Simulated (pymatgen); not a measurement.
# How thermal motion changes the powder pattern of SrMn₇O₁₂

SrMn₇O₁₂ in the cubic space group Im3̄, with a = 7.399 Å (computed by DFT). The lines were computed for Cu Kα radiation (1.5418 Å) by kinematic theory, once with the atoms at rest and then with B factors that average 0.54 Å², 1.07 Å² and 2.15 Å². Each pattern is scaled to its strongest line; the right panel compares each line with its height for atoms at rest, relative to the line at the lowest angle.

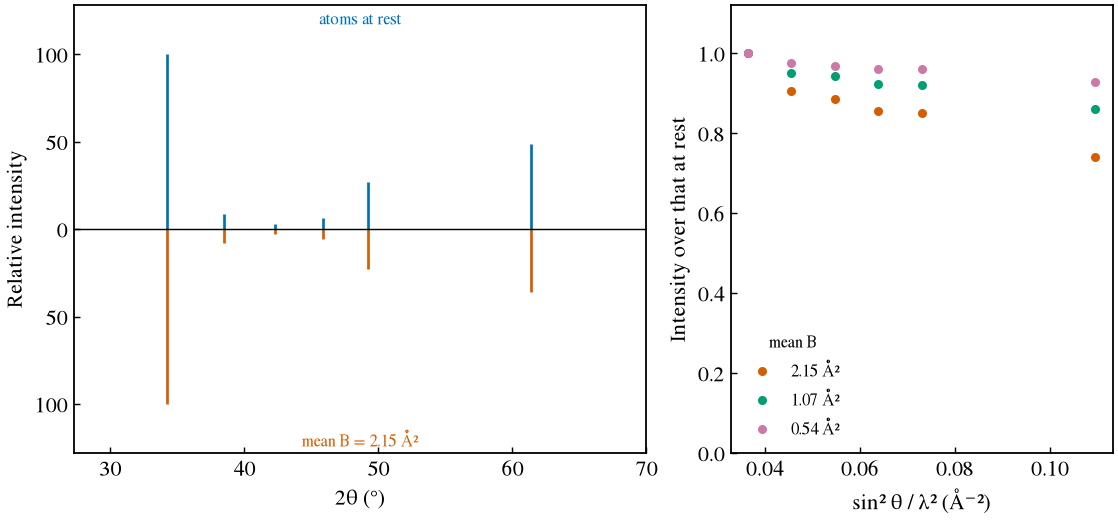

Thermal motion leaves every line where it is and weakens it by exp(−2B sin² θ/λ²), the more the higher the angle. (422) at 61.39°, the line at the highest angle that all runs share, keeps 74 % of its intensity when B averages 2.15 Å², measured against (220) at 34.28°. The formula with that mean B gives 73 %. Whether SrMn₇O₁₂ takes this structure at room conditions isn't tested here.

What the underlying runs cost (pymatgen, X-ray powder pattern, SrMn7O12): 4 runs, 4.8 to 6.1 s each, on 1 thread of AMD EPYC 7R43 (Zen 3), shared host.
